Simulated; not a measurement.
# LiInPt and its elements: formation energy from the elements from a Python script

Is LiInPt stable against its elements? Aim: a formation energy from the elements, for LiInPt and its elements, run from a script.

Computed with an electronic-structure code through its Python package. Level of theory: DFT r2SCAN, plane waves, PAW.

**1. The structure**

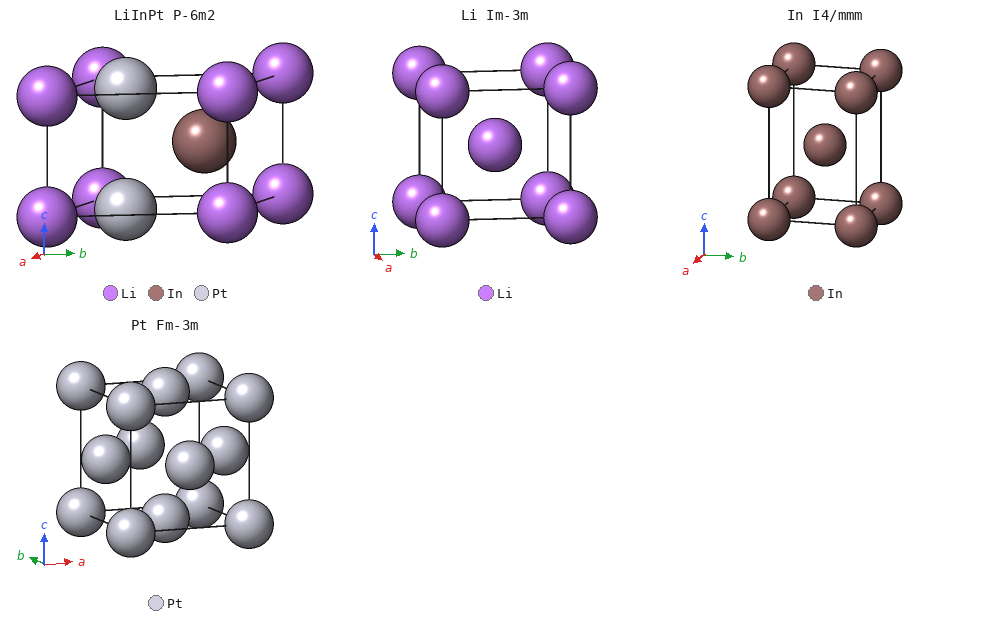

The starting structures, one conventional cell each, each at its own scale.

No structure file is read: the coordinates are typed or built in the script.

**2. The code**

Input file formation_liinpt.py:

```python
# -*- coding: utf-8 -*-
from collections import Counter

import dft as az
import numpy as np

PHASES = {
    "LiInPt": (
        [(4.43983, 0.0, 0.0), (-2.21992, 3.84501, 0.0), (0.0, 0.0, 2.9206)],
        [
            ("Li", (0.0, 0.0, 0.0)),
            ("In", (1 / 3, 2 / 3, 0.5)),
            ("Pt", (2 / 3, 1 / 3, 0.0)),
        ],
    ),
    "Li": (
        [(-1.75465, 1.75465, 1.75465), (1.75465, -1.75465, 1.75465), (1.75465, 1.75465, -1.75465)],
        [
            ("Li", (0.0, 0.0, 0.0)),
        ],
    ),
    "In": (
        [(-1.62547, 1.62547, 2.4737), (1.62547, -1.62547, 2.4737), (1.62547, 1.62547, -2.4737)],
        [
            ("In", (0.0, 0.0, 0.0)),
        ],
    ),
    "Pt": (
        [(0.0, 1.9609, 1.9609), (1.9609, 0.0, 1.9609), (1.9609, 1.9609, 0.0)],
        [
            ("Pt", (0.0, 0.0, 0.0)),
        ],
    ),
}


def build(vectors, sites):
    crystal = az.Crystal(lattice=az.Lattice.of(vectors))
    for symbol, position in sites:
        crystal = crystal.atom(symbol, position)
    return crystal


def ground_state(name, crystal):
    calc = (
        crystal.calculation()
        .functional("r2SCAN")
        .basis(550)
        .kpoints(spacing=0.14)
        .occupations("fermi_dirac", width=0.1)
        .stress()
    )
    calc = calc.relax(force_tolerance=0.02, max_steps=60, cell=True)
    return calc.run(threads=1, backend="cpu")


def counts(outcome):
    return Counter(site.symbol for site in outcome.lattice.sites)

def formation_energy(outcome, mu):
    n = counts(outcome)
    return (outcome.report["energy_sigma0_ev"] - sum(k * mu[element] for element, k in n.items())) / sum(n.values())


def volume_per_atom(outcome):
    return abs(np.linalg.det(outcome.lattice.cell_ang)) / len(outcome.lattice.sites)

phases = {name: build(*cell) for name, cell in PHASES.items()}

done = {}
for name, crystal in phases.items():
    done[name] = ground_state(name, crystal)
    print(f"{name}: {done[name].report['energy_sigma0_ev']:.4f} eV, {len(done[name].lattice.sites)} atoms")

references = {"Li": "Li", "In": "In", "Pt": "Pt"}
mu = {element: done[name].report["energy_sigma0_ev"] / len(done[name].lattice.sites) for element, name in references.items()}

target = done["LiInPt"]
heat = formation_energy(target, mu)
n = counts(target)
print("cell content:", dict(n), " volume", round(volume_per_atom(target), 3), "A^3/atom")
print("formation energy", round(heat, 4), "eV/atom,", round(heat * sum(n.values()), 4), "eV per cell")
print("bound against the elements" if heat < 0 else "unbound against the elements")
```

**3. The calls as engine input**

The package turns the script's settings into the engine's input (first run):

```yaml
crystal:
  lattice:
    - [4.43983, 0.0, 0.0]
    - [-2.21992, 3.84501, 0.0]
    - [0.0, 0.0, 2.9206]
  atoms:
    - { symbol: Li, position: [0.0, 0.0, 0.0] }
    - { symbol: In, position: [0.3333333333333333, 0.6666666666666666, 0.5] }
    - { symbol: Pt, position: [0.6666666666666666, 0.3333333333333333, 0.0] }
basis:
  ecutwfc: 550.0
kpoints:
  mp_grid:
    kspacing: 0.14
hamiltonian:
  xc: r2scan
scf:
  occupations:
    method: fermi_dirac
    width: 0.1
relax:
  f_tol: 0.02
  max_steps: 60
  cell: {}
output:
  stress: true
```

**4. Running it**

Run with:

```bash
$ python formation_liinpt.py
```

Log:

```text
LiInPt: -18355.5203 eV, 3 atoms
Li: -205.1333 eV, 1 atoms
In: -5611.8186 eV, 1 atoms
Pt: -12536.7903 eV, 1 atoms
cell content: {<Element.LI: 'Li'>: 1, <Element.IN: 'In'>: 1, <Element.PT: 'Pt'>: 1}  volume 15.986 A^3/atom
formation energy -0.5927 eV/atom, -1.778 eV per cell
bound against the elements
```

Run time: 6 min. Hardware: 1 thread of Arm Neoverse V1, shared host; peak memory 0.74 GiB.

**5. The engine's runs**

From the records of these 4 runs:

```csv
run,system,space group at the end,energy (eV/atom),from the elements (meV/atom),final volume (Å³/atom),pressure (GPa),SCF cycles in all,CPU time (s)
1,LiInPt (3 atoms),P-6m2,-6118.5068,-592.7,15.99,0.00,41,240
2,Li (1 atom),Im-3m,-205.1333,0.0,21.03,0.01,16,11
3,In (1 atom),I4/mmm,-5611.8186,0.0,26.29,0.02,14,73
4,Pt (1 atom),Fm-3m,-12536.7903,0.0,15.31,-0.01,34,35
```

Energies are extrapolated to zero smearing width, as in the script. Totals carry meaning only in balanced differences at one level of theory.

**6. How the relaxation of run 1 went**

Relaxation path:

| step | E - E(step 1) (eV/cell) | largest force component (eV/Å) | pressure (GPa) | volume (Å³) |
| --- | --- | --- | --- | --- |
| 1 | 0.0000 | 0.0000 | -3.93 | 49.86 |
| 2 | 0.0408 | 0.0000 | 7.32 | 45.41 |
| 3 | -0.0252 | 0.0000 | -0.57 | 48.20 |
| 4 | -0.0258 | 0.0000 | 0.06 | 47.93 |
| 5 | -0.0258 | 0.0000 | 0.00 | 47.96 |
| 6 | -0.0256 | 0.0000 | 0.00 | 47.96 |

Step 1 is the start. Step 6 repeats the geometry before it on a plane-wave basis chosen anew for that cell, so its energy need not be comparable with the rows above. Step 2 was tried and not accepted.

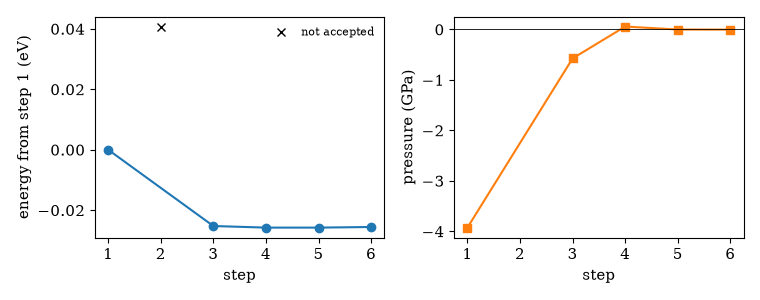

Energy and pressure along the relaxation.

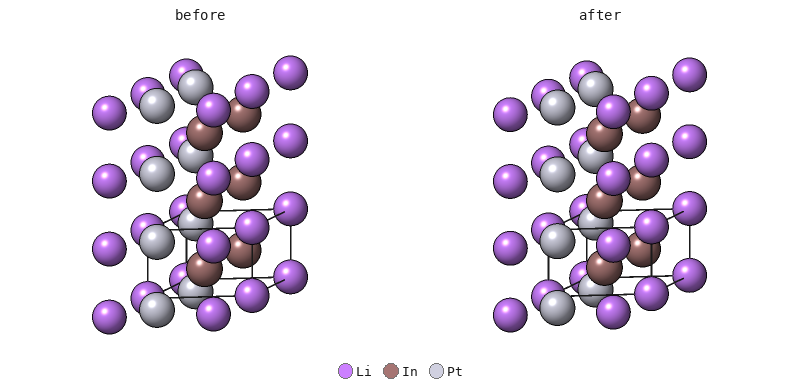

Before and after, at one scale. The change is too small to see at this scale.

|  | before | after | change |
| --- | --- | --- | --- |
| a (Å) | 4.440 | 4.393 | -1.1 % |
| b (Å) | 4.440 | 4.393 | -1.1 % |
| c (Å) | 2.921 | 2.870 | -1.7 % |
| volume (Å³/atom) | 16.62 | 15.99 | -3.8 % |
| shortest distance (Å) | 2.563 | 2.536 | -1.1 % |
| space group (0.01 Å) | P-6m2 | P-6m2 | same |

The run keeps the 12 symmetry operations of the start, so it could not have lowered the symmetry.

**7. How the relaxation of run 2 went**

The steps of the relaxation:

| step | energy from step 1 (eV/cell) | largest force component (eV/Å) | pressure (GPa) | volume (Å³) |
| --- | --- | --- | --- | --- |
| 1 | 0.0000 | 0.0000 | -0.33 | 21.61 |
| 2 | -0.0004 | 0.0000 | -0.20 | 21.37 |
| 3 | -0.0006 | 0.0000 | 0.01 | 21.03 |
| 4 | -0.0006 | 0.0000 | 0.01 | 21.03 |

Step 1 is the start. Step 4 repeats the geometry before it on a plane-wave basis chosen anew for that cell, so its energy need not be comparable with the rows above.

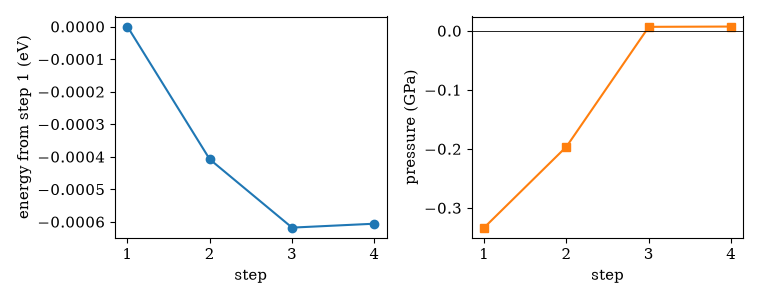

Energy and pressure along the relaxation.

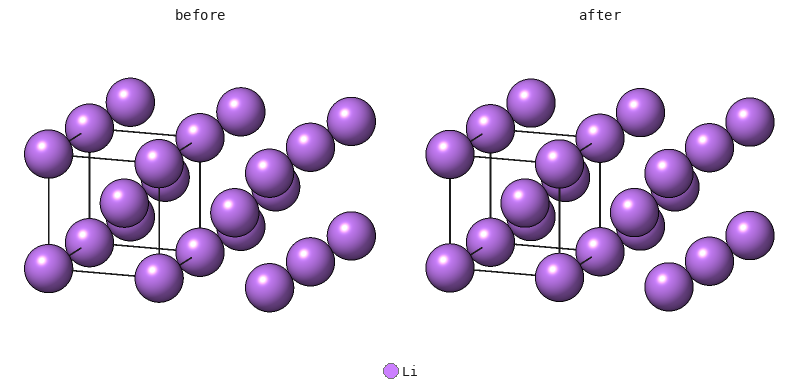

The structure before (left) and after (right) the relaxation, drawn at the same scale. The change is too small to see at this scale.

Lengths and angles in the start's conventional setting:

|  | before | after | change |
| --- | --- | --- | --- |
| a (Å) | 3.509 | 3.477 | -0.9 % |
| b (Å) | 3.509 | 3.477 | -0.9 % |
| c (Å) | 3.509 | 3.477 | -0.9 % |
| volume (Å³/atom) | 21.61 | 21.03 | -2.7 % |
| shortest distance (Å) | 3.039 | 3.012 | -0.9 % |
| space group (0.01 Å) | Im-3m | Im-3m | same |

The run keeps the 48 symmetry operations of the start, so it could not have lowered the symmetry.

**8. Summary of results**

| quantity | value |
| --- | --- |
| runs compared | 4 |
| energy of LiInPt (run 1) from the elements | -593 meV/atom |

**Reading.** LiInPt lies 593 meV/atom below its elements, which says nothing yet of competing compounds. In run 1, the volume shrank by 3.8 % over 3 moves, and the space group stayed P-6m2. In run 2, over 2 moves the cell shrank by 2.7 % in volume, and the space group stayed Im-3m. What to keep in mind:
- Spin-orbit coupling, which matters for elements this heavy, is left out.
- The compound is the structure given, not necessarily its lowest; energies are at zero temperature, with no correction for gases. A semilocal functional's error on such energies is often 0.05 to 0.1 eV an atom, and 0.1 to 0.3 eV against gases such as O2 or F2. Whether this is the phase that is stable at ambient conditions was not tested.
